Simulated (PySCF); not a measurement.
# PH3 (phosphine) at PBE/6-31G

What is the vertical ionisation energy of PH3 (phosphine) at PBE/6-31G? The job is set up through a Python script.

The results are computed with PySCF 2.14.0.

6 further runs of the same task are left out: 6 set aside as unsound or not needed.

**Measured values to compare with.**

NIST CCCBDB quotes, for the gas: dipole moment 0.58 D.

How close the calculation comes is told below.

**1. The molecule**

PH3: 4 atoms, total charge 0, spin state singlet. SMILES: `P`. The coordinates come from a PBE0-D4/def2-TZVP relaxation.

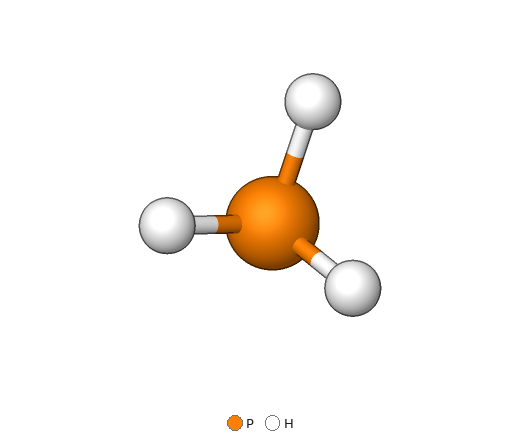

Viewed from a chosen angle; phosphorus orange, hydrogen white.

**2. The energy at PBE/6-31G**

File input.py:

```python
# P
from pyscf import gto, dft

molecule = gto.M(
    atom='''
P      0.653845    -0.616996    -0.628901
H      1.192228    -0.064251     1.940749
H     -1.900120    -1.252888    -0.108092
H      0.054235     1.934135    -1.203567
''',
    unit='bohr',
    charge=0,
    verbose=3,
    basis='6-31g',
    max_memory=1860,
)

mf = dft.RKS(molecule, xc='pbe')
mf.conv_tol = 1e-10
mf.grids.level = 5
mf.kernel()
if not mf.converged:
    mf = mf.newton().run(mf.mo_coeff, mf.mo_occ)

etot = mf.e_tot
print('E(%s) = %.9f' % ('PBE', etot))
```

The run is started by

```
$ OMP_NUM_THREADS=1 python input.py
```

Standard output:

```text
converged SCF energy = -342.912691097031
E(PBE) = -342.912691097
```

Wall time 1.5 s (1 thread of Arm Neoverse V2, shared host); peak memory 0.18 GiB.

**3. The doublet cation at the same level**

File job.py:

```python
from pyscf import gto, dft

molecule = gto.Mole()
molecule.atom = '''
P    0.346000  -0.326500  -0.332800
H    0.630900  -0.034000   1.027000
H   -1.005500  -0.663000  -0.057200
H    0.028700   1.023500  -0.636900
'''
molecule.charge = 1
molecule.basis = '6-31g'
molecule.spin = 1
molecule.max_memory = 1860
molecule.verbose = 4
molecule.build()

calc0 = dft.UKS(molecule)
calc0.xc = 'pbe'
calc0.grids.level = 5
calc0.conv_tol = 1e-10
calc0.kernel()
if not calc0.converged:
    calc0 = calc0.newton().run(calc0.mo_coeff, calc0.mo_occ)

etot = calc0.e_tot
print('Final energy', etot)
```

The run is started by

```
$ OMP_NUM_THREADS=1 python job.py
```

Standard output:

```text
PySCF version 2.14.0

[INPUT] num. atoms = 4
[INPUT] num. electrons = 17
[INPUT] charge = 1
[INPUT] spin (= nelec alpha-beta = 2S) = 1
[INPUT] symmetry False subgroup None
[INPUT] Mole.unit = angstrom
[INPUT] Symbol           X                Y                Z      unit          X                Y                Z       unit  Magmom
[INPUT]  1 P      0.346000000000  -0.326500000000  -0.332800000000 AA    0.653845239100  -0.616995579670  -0.628900854255 Bohr   0.0
[INPUT]  2 H      0.630900000000  -0.034000000000   1.027000000000 AA    1.192228211988  -0.064250688235   1.940748729928 Bohr   0.0
[INPUT]  3 H     -1.005500000000  -0.663000000000  -0.057200000000 AA   -1.900119618250  -1.252888420587  -0.108092334325 Bohr   0.0
[INPUT]  4 H      0.028700000000   1.023500000000  -0.636900000000 AA    0.054235139775   1.934134688492  -1.203566568735 Bohr   0.0

nuclear repulsion = 17.5426218499292
number of shells = 13
number of NR pGTOs = 58
number of NR cGTOs = 19
basis = 6-31g
ecp = {}

******** <class 'pyscf.dft.uks.UKS'> ********
method = UKS
initial guess = minao
damping factor = 0
level_shift factor = 0
DIIS = <class 'pyscf.scf.diis.CDIIS'>
diis_start_cycle = 1
diis_space = 8
diis_damp = 0
SCF conv_tol = 1e-10
SCF conv_tol_grad = None
SCF max_cycles = 50
direct_scf = True
direct_scf_tol = 1e-13
number electrons alpha = 9  beta = 8
XC library pyscf.dft.libxc version 7.0.0
    S. Lehtola, C. Steigemann, M. J.T. Oliveira, and M. A.L. Marques.,  SoftwareX 7, 1–5 (2018)
XC functionals = pbe
    J. P. Perdew, K. Burke, and M. Ernzerhof.,  Phys. Rev. Lett. 77, 3865 (1996)
    J. P. Perdew, K. Burke, and M. Ernzerhof.,  Phys. Rev. Lett. 78, 1396 (1997)
    J. P. Perdew, K. Burke, and M. Ernzerhof.,  Phys. Rev. Lett. 77, 3865 (1996)
    J. P. Perdew, K. Burke, and M. Ernzerhof.,  Phys. Rev. Lett. 78, 1396 (1997)
radial grids:
    Treutler-Ahlrichs [JCP 102, 346 (1995); DOI:10.1063/1.469408] (M4) radial grids

becke partition: Becke, JCP 88, 2547 (1988); DOI:10.1063/1.454033
pruning grids: <function nwchem_prune>
grids dens level: 5
symmetrized grids: False
atomic radii adjust function: <function treutler_atomic_radii_adjust>
small_rho_cutoff = 0
Set gradient conv threshold to 1e-05
tot grids = 114208
init E= -342.794706504711
[... the frontier-level lines of each cycle are left out ...]


cycle= 1 E= -342.517337817735  delta_E= 0.277  |g|= 0.127  |ddm|= 1.15
cycle= 2 E= -342.522063131353  delta_E= -0.00473  |g|= 0.111  |ddm|= 0.43
cycle= 3 E= -342.531420799457  delta_E= -0.00936  |g|= 0.0198  |ddm|= 0.195
cycle= 4 E= -342.531791348511  delta_E= -0.000371  |g|= 0.002  |ddm|= 0.0325
cycle= 5 E= -342.531797676048  delta_E= -6.33e-06  |g|= 0.000468  |ddm|= 0.00474
cycle= 6 E= -342.53179818767  delta_E= -5.12e-07  |g|= 5.87e-05  |ddm|= 0.00181
cycle= 7 E= -342.53179819336  delta_E= -5.69e-09  |g|= 2.02e-06  |ddm|= 0.000185
cycle= 8 E= -342.531798193366  delta_E= -5.8e-12  |g|= 3.77e-07  |ddm|= 5.01e-06
Extra cycle  E= -342.531798193365  delta_E= 9.09e-13  |g|= 3.64e-07  |ddm|= 1.26e-06
converged SCF energy = -342.531798193365  <S^2> = 0.75135985  2S+1 = 2.0013594
Final energy -342.5317981933647
```

It took 2.2 s on 1 thread of Arm Neoverse V2, shared host; peak memory 0.19 GiB.

**4. What came out**

Level: PBE/6-31G.

| quantity | value |
| --- | --- |
| singlet PH3: total energy | -342.91269 Eh |
| singlet PH3: dipole moment | 1.54 D |
| singlet PH3: HOMO energy | -6.35 eV |
| singlet PH3: LUMO energy | 0.46 eV |
| singlet PH3: HOMO–LUMO gap | 6.81 eV |
| doublet cation: total energy | -342.53180 Eh |
| doublet cation: HOMO energy (highest over α and β) | -16.31 eV |
| doublet cation: LUMO energy (lowest over α and β) | -14.21 eV |
| doublet cation: ⟨S²⟩ | 0.751 |
| vertical ionisation energy (to the doublet cation) | 10.365 eV |

What this shows: Removing an electron at fixed nuclei costs 10.36 eV (239 kcal/mol). The negative HOMO energy of the first species, 6.35 eV, lies 4.02 eV below that difference. At PBE/6-31G: The measured dipole moment is 0.58 D (NIST CCCBDB); the computed value is 0.96 D (166 %) too high.
